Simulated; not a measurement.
# How MoP reflects light

MoP (space group P6̄m2, No. 187), a = 3.223 Å and c = 3.191 Å. The program computed the response with r²SCAN, for independent particles, on a mesh of 12 × 12 × 11 k-points. The carriers enter as a Drude term with a damping of 0.10 eV, which is set by hand. The field points across the optic axis.

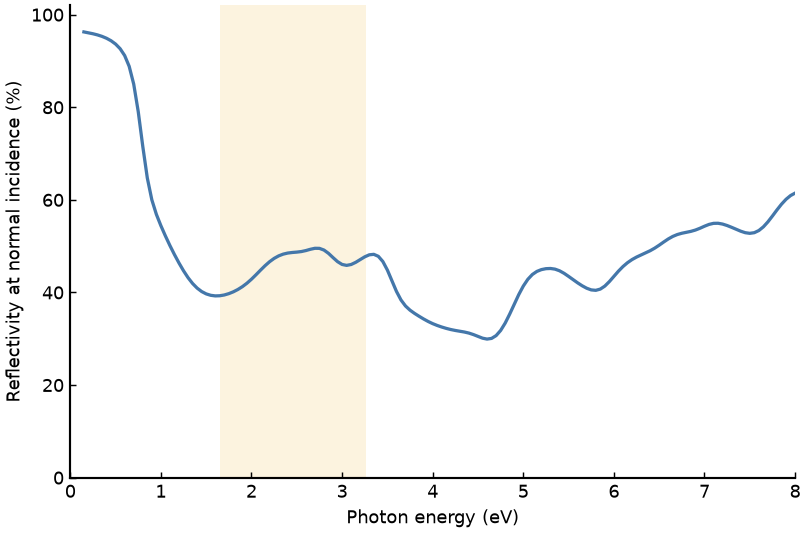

At 0.5 eV the metal reflects 94 % of the light. Within the visible range (shaded) the value runs between 39 and 50 %. Reflectivity falls under one half at 1.1 eV. The carriers alone would have a plasma energy of 5.2 eV; transitions between bands shape the curve as well.

Local fields are left out.

Measured cost: 86 s on 4 threads of Arm Neoverse V2, shared host (SCF and optical response, r2SCAN, MoP, 2 atoms, k-mesh 11×11×9, cutoff 500 eV, dense mesh 12×12×11).
